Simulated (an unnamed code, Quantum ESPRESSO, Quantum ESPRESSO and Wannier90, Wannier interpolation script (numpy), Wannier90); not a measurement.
## Berry curvature and Hall response of MnSi

Wanted: a Wannier model of MnSi with spin–orbit coupling, checked against the run, and its Hall response.

Main program and level: Quantum ESPRESSO and Wannier90; PBE, plane waves, spinors with spin–orbit coupling; Wannier interpolation.

The database entry behind the starting cell differs from later determinations by our own check (0.1 to 0.3 % short, probably kX units), so it need not match the best structure at ambient conditions.

## 1. The starting structure

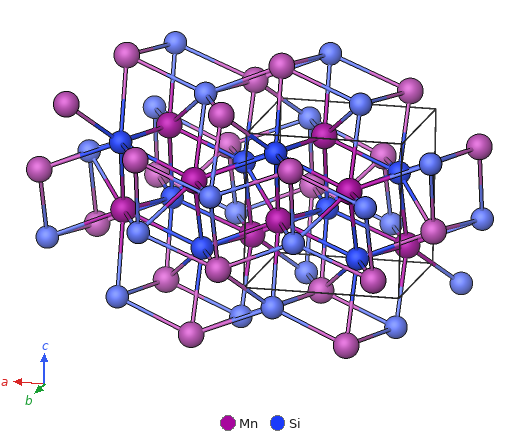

The starting structure, seen from a free direction (manganese purple, silicon blue). 2×1×1 cells are drawn. Some periodic images of atoms are drawn too.

The cell is taken from the Crystallography Open Database. 

## 2. The state with spin–orbit coupling

Anomalous and spin Hall currents need spin–orbit coupling here, so the states are spinors from the start. The run fixes the density and the energy scale for the windows of the Wannier step. With the coupling on, the direction of the moments lowers the symmetry and decides which components may be finite.

Starting order: parallel moments, majority spin along (0.71, 0.71, 0.00).

File scf.in:

```
&control
  calculation = 'scf', prefix = 'w', outdir = './tmp', pseudo_dir = './pseudo'
/
&system
  ibrav = 0, nat = 8, ntyp = 2
  ecutwfc = 72
  occupations = 'smearing', smearing = 'fd', degauss = 0.003675
  nbnd = 139
  noncolin = .true., lspinorb = .true.
  starting_magnetization(1) = 0.350, angle1(1) = 90.0000, angle2(1) = 45.0000
/
&electrons
  conv_thr = 1e-09, mixing_beta = 0.4, mixing_mode = 'plain', electron_maxstep = 100
/
CELL_PARAMETERS angstrom
 4.54800000 0.00000000 0.00000000
 0.00000000 4.54800000 0.00000000
 0.00000000 0.00000000 4.54800000
ATOMIC_SPECIES
 Mn 1.0 Mn.upf
 Si 1.0 Si.upf
ATOMIC_POSITIONS crystal
 Mn 0.13800000 0.13800000 0.13800000
 Mn 0.36200000 0.86200000 0.63800000
 Mn 0.63800000 0.36200000 0.86200000
 Mn 0.86200000 0.63800000 0.36200000
 Si 0.84600000 0.84600000 0.84600000
 Si 0.65400000 0.15400000 0.34600000
 Si 0.34600000 0.65400000 0.15400000
 Si 0.15400000 0.34600000 0.65400000
K_POINTS automatic
 4 4 4 0 0 0
```

On the command line:

```bash
> OMP_NUM_THREADS=1 mpirun -n 8 pw.x -nk 8 -in scf.in > scf.out
```

The log of the run:

```text
[excerpt: banner, timings and solver notes left out]
Program PWSCF v.7.5 starts
     bravais-lattice index     =            0
     lattice parameter (alat)  =       8.5945  a.u.
     unit-cell volume          =     634.8308 (a.u.)^3
     number of atoms/cell      =            8
     number of atomic types    =            2
     number of electrons       =        76.00
     number of Kohn-Sham states=          139
     kinetic-energy cutoff     =      72.0000  Ry
     charge density cutoff     =     288.0000  Ry
     scf convergence threshold =      1.0E-09
     mixing beta               =       0.4000
     number of iterations used =            8  plain     mixing
     Exchange-correlation= PBE
                           (   1   4   3   4   0   0   0)
     Noncollinear calculation with spin-orbit
     celldm(1)=   8.594474  celldm(2)=   0.000000  celldm(3)=   0.000000
     celldm(4)=   0.000000  celldm(5)=   0.000000  celldm(6)=   0.000000
     crystal axes: (cart. coord. in units of alat)
               a(1) = (   1.000000   0.000000   0.000000 )
               a(2) = (   0.000000   1.000000   0.000000 )
               a(3) = (   0.000000   0.000000   1.000000 )
     reciprocal axes: (cart. coord. in units 2 pi/alat)
               b(1) = (  1.000000  0.000000  0.000000 )
               b(2) = (  0.000000  1.000000  0.000000 )
               b(3) = (  0.000000  0.000000  1.000000 )
     PseudoPot. # 1 for Mn read from file:
     ./pseudo/Mn.upf
     Pseudo is Norm-conserving + core correction, Zval = 15.0
     Generated using ONCVPSP code by D. R. Hamann
     PseudoPot. # 2 for Si read from file:
     ./pseudo/Si.upf
     Pseudo is Norm-conserving + core correction, Zval =  4.0
     Generated using ONCVPSP code by D. R. Hamann
     atomic species   valence    mass     pseudopotential
     Mn               15.00     1.00000     Mn( 1.00)
     Si                4.00     1.00000     Si( 1.00)
      2 Sym. Ops. (no inversion) found ( 1 have fractional translation)
   Cartesian axes
     site n.     atom                  positions (alat units)
         1        Mn     tau(   1) = (   0.1380000   0.1380000   0.1380000  )
         2        Mn     tau(   2) = (   0.3620000   0.8620000   0.6380000  )
         3        Mn     tau(   3) = (   0.6380000   0.3620000   0.8620000  )
         4        Mn     tau(   4) = (   0.8620000   0.6380000   0.3620000  )
         5        Si     tau(   5) = (   0.8460000   0.8460000   0.8460000  )
         6        Si     tau(   6) = (   0.6540000   0.1540000   0.3460000  )
[... cut ...]
    31.8317  31.8318  31.8791
          k =-0.5000 0.5000 0.2500 (  6536 PWs)   bands (ev):
   -63.8949 -63.8945 -63.8865 -63.8860 -62.7624 -62.7624 -62.7536 -62.7536
   -33.3527 -33.3246 -33.2910 -33.2654 -33.0630 -33.0486 -32.9607 -32.9535
   -32.3054 -32.2729 -32.2486 -32.2178 -31.6602 -31.6389 -31.5927 -31.5637
   -31.3645 -31.3534 -31.2284 -31.2003 -31.0951 -31.0688 -31.0205 -30.9786
     6.0474   6.0474   6.0947   6.0947   7.0428   7.0428   7.0487   7.0489
     9.7486   9.7486   9.8411   9.8411  10.8410  10.8412  11.0035  11.0036
    12.6253  12.6256  12.7685  12.7691  13.1975  13.1979  13.2492  13.2499
    13.3253  13.3260  13.5643  13.5646  13.9692  13.9693  14.4035  14.4078
    14.4340  14.4386  14.6732  14.6795  14.7887  14.7966  15.0403  15.0434
    15.4411  15.4428  15.6395  15.6483  15.7334  15.7403  16.1959  16.1998
    16.2699  16.2734  16.7097  16.7101  17.0399  17.0403  17.5382  17.5383
    19.1532  19.1533  19.5199  19.5200  20.2227  20.2229  20.7313  20.7313
    21.4952  21.4954  21.6334  21.6335  22.2909  22.2910  22.4455  22.4459
    22.5083  22.5086  22.7336  22.7336  23.7534  23.7534  23.9967  23.9967
    25.4968  25.4970  25.6841  25.6848  25.7629  25.7637  25.9529  25.9530
    27.1124  27.1124  27.3026  27.3028  27.6470  27.6471  27.7775  27.7776
    29.6334  29.6335  29.8122  29.8122  30.0607  30.0608  30.0929  30.0930
    31.8289  31.8291  31.8815
     the Fermi energy is    15.8441 ev
!    total energy              =    -905.27145095 Ry
     estimated scf accuracy    <          8.5E-10 Ry
     smearing contrib. (-TS)   =      -0.00276481 Ry
     internal energy E=F+TS    =    -905.26868615 Ry
     The total energy is F=E-TS. E is the sum of the following terms:
     one-electron contribution =    -439.74072373 Ry
     hartree contribution      =     263.90056074 Ry
     xc contribution           =    -159.19718879 Ry
     ewald contribution        =    -570.23133436 Ry
     total magnetization       =     2.95     2.95     0.00 Bohr mag/cell
     absolute magnetization    =     4.98 Bohr mag/cell
     convergence has been achieved in  29 iterations
     XML data file, charge density, pseudopotentials, collected wavefunctions
     Called by init_run:
     Called by electrons:
     Called by c_bands:
     Called by *egterg:
     Called by h_psi:
                                        0.00s GPU  (     628 calls)
     General routines
     Parallel routines
=------------------------------------------------------------------------------=
   JOB DONE.
=------------------------------------------------------------------------------=
=------------------------------------------------------------------------------=
   JOB DONE.
=------------------------------------------------------------------------------=
```

Wall time 14 min (8 MPI ranks of Arm Neoverse V1, shared host); 1.8 h of CPU time.

Read from the output:

```yaml
fermi_energy: 15.84 eV
magnetization: 2.95, 2.95, 0 μB
absolute_magnetization: 4.98 μB
```

Spin moment in the sphere by atom:

| atom | x (μB) | y (μB) | z (μB) | size |
| --- | --- | --- | --- | --- |
| Mn1 | 0.76 | 0.76 | 0.00 | 1.08 |
| Mn2 | 0.76 | 0.76 | 0.00 | 1.08 |
| Mn3 | 0.76 | 0.76 | 0.00 | 1.08 |
| Mn4 | 0.76 | 0.76 | 0.00 | 1.08 |
| Si5 | -0.04 | -0.04 | 0.00 | 0.05 |
| Si6 | -0.04 | -0.04 | 0.00 | 0.05 |
| Si7 | -0.04 | -0.04 | 0.00 | 0.05 |
| Si8 | -0.04 | -0.04 | 0.00 | 0.05 |

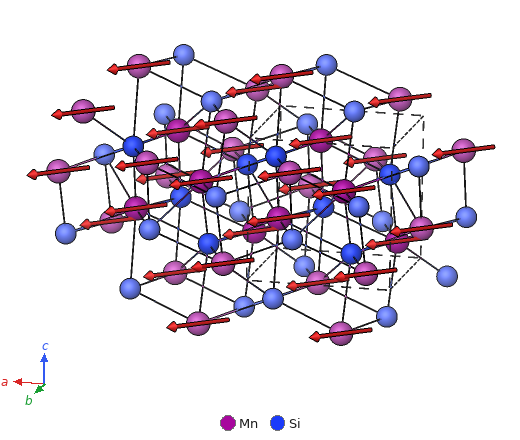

Spin moment in the sphere as arrows, the longest 1.08 μB. 2×1×1 cells are drawn. Some periodic images of atoms are drawn too.

The largest moment ends at 1.1 μB, far under the largest typed one.

## 3. Reference path

A path that lies mostly off the mesh serves as the test of the interpolation.

File bands.in:

```
&control
  calculation = 'bands', prefix = 'w', outdir = './tmp', pseudo_dir = './pseudo', verbosity = 'low'
/
&system
  ibrav = 0, nat = 8, ntyp = 2
  ecutwfc = 72
  occupations = 'smearing', smearing = 'fd', degauss = 0.003675
  nbnd = 139
  noncolin = .true., lspinorb = .true.
  starting_magnetization(1) = 0.350, angle1(1) = 90.0000, angle2(1) = 45.0000
/
&electrons
  conv_thr = 1e-09, mixing_beta = 0.4, mixing_mode = 'plain', electron_maxstep = 100, diago_full_acc = .true.
/
CELL_PARAMETERS angstrom
 4.54800000 0.00000000 0.00000000
 0.00000000 4.54800000 0.00000000
 0.00000000 0.00000000 4.54800000
ATOMIC_SPECIES
 Mn 1.0 Mn.upf
 Si 1.0 Si.upf
ATOMIC_POSITIONS crystal
 Mn 0.13800000 0.13800000 0.13800000
 Mn 0.36200000 0.86200000 0.63800000
 Mn 0.63800000 0.36200000 0.86200000
 Mn 0.86200000 0.63800000 0.36200000
 Si 0.84600000 0.84600000 0.84600000
 Si 0.65400000 0.15400000 0.34600000
 Si 0.34600000 0.65400000 0.15400000
 Si 0.15400000 0.34600000 0.65400000
K_POINTS crystal_b
6
 0.00000000 0.00000000 0.00000000 10
 0.00000000 0.50000000 0.00000000 10
 0.50000000 0.50000000 0.00000000 10
 0.00000000 0.00000000 0.00000000 10
 0.50000000 0.50000000 0.50000000 10
 0.00000000 0.50000000 0.00000000 10
```

On the command line:

```bash
> OMP_NUM_THREADS=1 mpirun -n 8 pw.x -nk 8 -in bands.in > bands.out
```

The log of the run:

```text
[excerpt: banner, timings and solver notes left out]
[banner, memory and clock lines left out]
     bravais-lattice index     =            0
     lattice parameter (alat)  =       8.5945  a.u.
     unit-cell volume          =     634.8308 (a.u.)^3
     number of atoms/cell      =            8
     number of atomic types    =            2
     number of electrons       =        76.00
     number of Kohn-Sham states=          139
     kinetic-energy cutoff     =      72.0000  Ry
     charge density cutoff     =     288.0000  Ry
     Exchange-correlation= PBE
[...]
18.1523  18.1615  18.6754  18.7030  20.4299  20.4423  20.5110  20.5144
    20.7264  20.7307  21.0348  21.0392  21.0450  21.0476  21.3439  21.3474
    21.6462  21.6609  21.9063  21.9194  22.5263  22.5269  22.7630  22.7631
    24.7734  24.7741  24.8325  24.8332  26.9769  26.9775  27.0818  27.0828
    27.2219  27.2257  27.3341  27.3391  29.4239  29.4349  29.4645  29.4746
    30.5234  30.5262  30.5938  30.5966  31.3515  31.3581  31.3710  31.3788
    32.1948  32.1988  32.2080
     XML data file, pseudopotentials, collected wavefunctions
                                        0.00s GPU  (     310 calls)
                                        0.00s GPU  (     310 calls)
```

The job ended after 5.6 min (8 MPI ranks).

## 4. Non-self-consistent run

This interface needs every point of a uniform mesh, without symmetry, and many empty states for the outer window.

File nscf.in:

```
&control
  calculation = 'nscf', prefix = 'w', outdir = './tmp', pseudo_dir = './pseudo', verbosity = 'low'
/
&system
  ibrav = 0, nat = 8, ntyp = 2
  ecutwfc = 72
  occupations = 'smearing', smearing = 'fd', degauss = 0.003675
  nbnd = 242
  noncolin = .true., lspinorb = .true.
  starting_magnetization(1) = 0.350, angle1(1) = 90.0000, angle2(1) = 45.0000
  nosym = .true., noinv = .true.
/
&electrons
  conv_thr = 1e-09, mixing_beta = 0.4, mixing_mode = 'plain', electron_maxstep = 100, diago_full_acc = .true.
/
CELL_PARAMETERS angstrom
 4.54800000 0.00000000 0.00000000
 0.00000000 4.54800000 0.00000000
 0.00000000 0.00000000 4.54800000
ATOMIC_SPECIES
 Mn 1.0 Mn.upf
 Si 1.0 Si.upf
ATOMIC_POSITIONS crystal
 Mn 0.13800000 0.13800000 0.13800000
 Mn 0.36200000 0.86200000 0.63800000
 Mn 0.63800000 0.36200000 0.86200000
 Mn 0.86200000 0.63800000 0.36200000
 Si 0.84600000 0.84600000 0.84600000
 Si 0.65400000 0.15400000 0.34600000
 Si 0.34600000 0.65400000 0.15400000
 Si 0.15400000 0.34600000 0.65400000
K_POINTS crystal
27
 0.0000000000 0.0000000000 0.0000000000 0.03703704
 0.0000000000 0.0000000000 0.3333333333 0.03703704
 0.0000000000 0.0000000000 0.6666666667 0.03703704
 ... (the rest of the uniform mesh)
```

On the command line:

```bash
> OMP_NUM_THREADS=1 mpirun -n 8 pw.x -nk 8 -in nscf.in > nscf.out
```

The log of the run:

```text
[excerpt: banner, timings and solver notes left out]
[banner, memory and clock lines left out]
     bravais-lattice index     =            0
     lattice parameter (alat)  =       8.5945  a.u.
     unit-cell volume          =     634.8308 (a.u.)^3
     number of atoms/cell      =            8
     number of atomic types    =            2
     number of electrons       =        76.00
     number of Kohn-Sham states=          242
     kinetic-energy cutoff     =      72.0000  Ry
     charge density cutoff     =     288.0000  Ry
[...]
49.3223  49.3319  50.2636  50.4032  50.5905  50.7121  50.8778  50.9760
    51.3854  51.5426  51.5460  51.6207  52.4823  52.5117  52.5202  52.5928
    52.9361  53.0047  53.5719  53.6766  53.8324  53.9188  54.1160  54.2126
    54.2509  54.3944  54.7134  54.7791  54.9631  55.0565  55.5252  55.6694
    55.7095  55.8435
     the Fermi energy is    15.8064 ev
     (compare with:    15.8441 eV, computed in scf)
     XML data file, pseudopotentials, collected wavefunctions
                                        0.00s GPU  (     159 calls)
                                        0.00s GPU  (     159 calls)
```

Wall time 6.1 min (8 MPI ranks).

## 5. Overlaps, projections and spin matrices

Overlaps between neighbouring points give spreads and the position operator; the spin matrices serve the spin current.

File pw2wan.in:

```
&inputpp
  outdir = './tmp', prefix = 'w', seedname = 'w'
  write_mmn = .true., write_amn = .true., write_spn = .true., spn_formatted = .true.
/
```

On the command line:

```bash
> OMP_NUM_THREADS=1 mpirun -n 8 pw2wannier90.x -in pw2wan.in > pw2wannier90.out
```

The log of the run:

```text
[excerpt: banner, timings and solver notes left out]
[banner, memory and clock lines left out]
     Reading nscf_save data
     ./tmp/w.save/
     IMPORTANT: XC functional enforced from input :
     Exchange-correlation= PBE
                           (   1   4   3   4   0   0   0)
     Any further DFT definition will be discarded
     Please, verify this is what you really want
     Reading collected, re-writing distributed wavefunctions
      Spin CASE ( non-collinear )
  Wannier mode is: standalone
  -----------------
  *** Reading nnkp
  -----------------
[...]
0.138000    0.138000    0.138000  1  1  1    1.000000
[... cut ...]
  *** Compute  A projections
  Number of local k points =       27
  AMN calculated
  ---------------
  *** Compute  M
  ---------------
  Number of local k points =       27
  MMN calculated
  ------------------
  *** Compute  Spin
  ------------------
  Number of local k points =       27
  SPIN calculated
  *** Orbital terms are not computed
  *** SHC terms are not computed
  ----------------
  *** Write bands
  ----------------
  *** Plot info is not printed
  *** Parity info is not printed
  ------------
  *** Stop pp
  ------------
     Internal routines:
     Internal routines:
```

Run time: 50 s. Hardware: 8 MPI ranks.

## 6. Wannier90

The subspace is chosen for smoothness across the zone with the frozen states kept; with no localisation steps the functions are the projections of the trial orbitals on that subspace.

File w.win:

```
num_wann = 104
num_bands = 210
exclude_bands = 1-32
dis_win_max = 55.01
dis_froz_max = 17.84
dis_num_iter = 100
dis_conv_tol = 1e-7
dis_mix_ratio = 0.8
num_iter = 0
conv_tol = 1e-6
conv_window = 4
num_print_cycles = 50
guiding_centres = true
spinors = true
spn_formatted = true
write_u_matrices = true
begin projections
f=0.138000,0.138000,0.138000:s;p;d
f=0.362000,0.862000,0.638000:s;p;d
f=0.638000,0.362000,0.862000:s;p;d
f=0.862000,0.638000,0.362000:s;p;d
f=0.846000,0.846000,0.846000:s;p
f=0.654000,0.154000,0.346000:s;p
f=0.346000,0.654000,0.154000:s;p
f=0.154000,0.346000,0.654000:s;p
end projections
begin unit_cell_cart
ang
 4.54800000 0.00000000 0.00000000
 0.00000000 4.54800000 0.00000000
 0.00000000 0.00000000 4.54800000
end unit_cell_cart
begin atoms_frac
Mn 0.13800000 0.13800000 0.13800000
Mn 0.36200000 0.86200000 0.63800000
Mn 0.63800000 0.36200000 0.86200000
Mn 0.86200000 0.63800000 0.36200000
Si 0.84600000 0.84600000 0.84600000
Si 0.65400000 0.15400000 0.34600000
Si 0.34600000 0.65400000 0.15400000
Si 0.15400000 0.34600000 0.65400000
end atoms_frac
mp_grid = 3 3 3
begin kpoints
 0.0000000000 0.0000000000 0.0000000000
 0.0000000000 0.0000000000 0.3333333333
 0.0000000000 0.0000000000 0.6666666667
 ... (the rest of the uniform mesh)
end kpoints
```

On the command line:

```bash
> OMP_NUM_THREADS=1 mpirun -n 8 wannier90.x w > wannier90.out
```

The log of the run:

```text
[excerpt: banners, tables of k-points and intermediate centres left out]
                                    SYSTEM
                                    ------
                              Lattice Vectors (Ang)
                    a_1     4.548000   0.000000   0.000000
                    a_2     0.000000   4.548000   0.000000
                    a_3     0.000000   0.000000   4.548000
                   Unit Cell Volume:      94.07221  (Ang^3)
                        Reciprocal-Space Vectors (Ang^-1)
                    b_1     1.381527   0.000000   0.000000
                    b_2     0.000000   1.381527   0.000000
                    b_3     0.000000   0.000000   1.381527
 *----------------------------------------------------------------------------*
 |   Site       Fractional Coordinate          Cartesian Coordinate (Ang)     |
 +----------------------------------------------------------------------------+
 | mn   1   0.13800   0.13800   0.13800   |    0.62762   0.62762   0.62762    |
 | mn   2   0.36200   0.86200   0.63800   |    1.64638   3.92038   2.90162    |
 | mn   3   0.63800   0.36200   0.86200   |    2.90162   1.64638   3.92038    |
 | mn   4   0.86200   0.63800   0.36200   |    3.92038   2.90162   1.64638    |
 | si   1   0.84600   0.84600   0.84600   |    3.84761   3.84761   3.84761    |
[... cut ...]
  WF centre and spread   86  (  2.909711,  0.879319,  1.666241 )     1.23020361
  WF centre and spread   87  (  2.879692,  0.634331,  1.393873 )     1.23004600
  WF centre and spread   88  (  2.879399,  0.634022,  1.393982 )     1.22980864
  WF centre and spread   89  (  1.574908,  2.973042,  0.699206 )     1.22234318
  WF centre and spread   90  (  1.574843,  2.972983,  0.699153 )     1.22234347
  WF centre and spread   91  (  1.394267,  2.881624,  0.635058 )     1.23055558
  WF centre and spread   92  (  1.393509,  2.881103,  0.635284 )     1.23024369
  WF centre and spread   93  (  1.637938,  3.154073,  0.607753 )     1.22980540
  WF centre and spread   94  (  1.638310,  3.154083,  0.607524 )     1.22987120
  WF centre and spread   95  (  1.666646,  2.908927,  0.880968 )     1.22996612
  WF centre and spread   96  (  1.666339,  2.908971,  0.880958 )     1.22944615
  WF centre and spread   97  (  0.699157,  1.575017,  2.973153 )     1.22234346
  WF centre and spread   98  (  0.699092,  1.574958,  2.973206 )     1.22234318
  WF centre and spread   99  (  0.880491,  1.666897,  2.909284 )     1.23024369
  WF centre and spread  100  (  0.879733,  1.666376,  2.909058 )     1.23055558
  WF centre and spread  101  (  0.635690,  1.393917,  2.881524 )     1.22987120
  WF centre and spread  102  (  0.636062,  1.393927,  2.881753 )     1.22980540
  WF centre and spread  103  (  0.607661,  1.639029,  3.154958 )     1.22944615
  WF centre and spread  104  (  0.607354,  1.639073,  3.154968 )     1.22996612
  Sum of centres and spreads (236.496000,236.496000,236.502040 )   130.95081529
         Spreads (Ang^2)       Omega I      =    69.561499818
        ================       Omega D      =     0.010346972
                               Omega OD     =    61.378968923
    Final Spread (Ang^2)       Omega Total  =   130.950815713
 Writing checkpoint file w.chk... done
 *---------------------------------------------------------------------------*
 |                               PLOTTING                                    |
 *---------------------------------------------------------------------------*
 *===========================================================================*
 *===========================================================================*
 All done: wannier90 exiting
```

Wannier90's subspace iteration was stopped at its cap, which is common practice; the check of the interpolation is the first test of the model.

Numbers from this step:

```
gauge-invariant spread : 69.56 Å²
diagonal spread        : 0.01035 Å²
off-diagonal spread    : 61.38 Å²
total spread           : 131.0 Å²
```

(Continued in part 2 of 3.)

[Logs and program files are shortened in this print: banners, set-up blocks, solver, clock and traceback lines can be left out without a mark of their own.]

[Logs are printed without paths, hosts, clocks, repeated set-up lines and the standing remarks that a program may print on its own settings, such as how far it seeks lower states.]

[Hosts, paths, dates, database ids (printed as entryN), source tags and the programs' standing remarks are cut or masked in the printed files.]

[Where a cell is said to come from a database of computed structures, the database is the Materials Project.]

[Lattice constants of own cells that a recipe calls measured were typed without a cited source.]
